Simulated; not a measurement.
# Counting the atoms in a cell of ScAg

ScAg (space group Pm3̄m, No. 221), a = 3.382 Å. The picture shows the structure after relaxing cell and atoms with PBEsol.

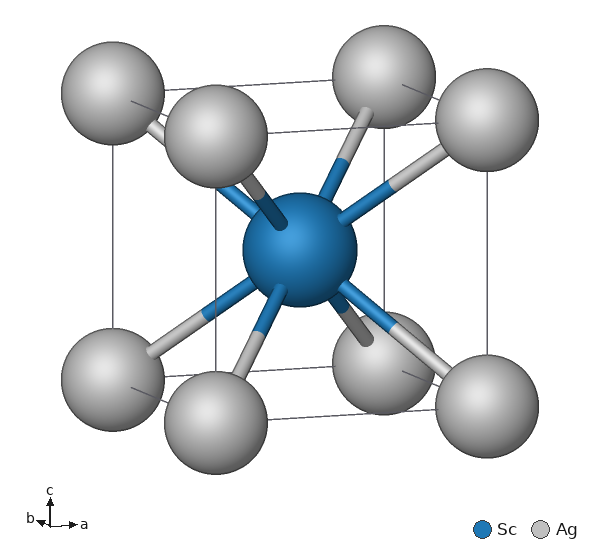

An atom on a face belongs half to this cell, one on an edge a quarter and one at a corner an eighth, since the neighbouring cells share it. That gives:

| element | place | drawn | share of each | atoms |
| --- | --- | --- | --- | --- |
| Sc | inside | 1 | 1 | 1 |
| Ag | at a corner | 8 | 1/8 | 1 |

So the cell holds 1 Sc and 1 Ag, which is one formula unit of ScAg.

Its volume is 38.68 Å³ and the atoms in it weigh 152.82 u, so the density is 152.82 × 1.6605 / 38.68 = 6.56 g/cm³.

Cost of the run (cell relaxation, PBEsol, ScAg, 2 atoms, k-mesh 12×12×12, cutoff 420 eV): 4 s of wall time on 4 threads of Arm Neoverse V2, shared host.
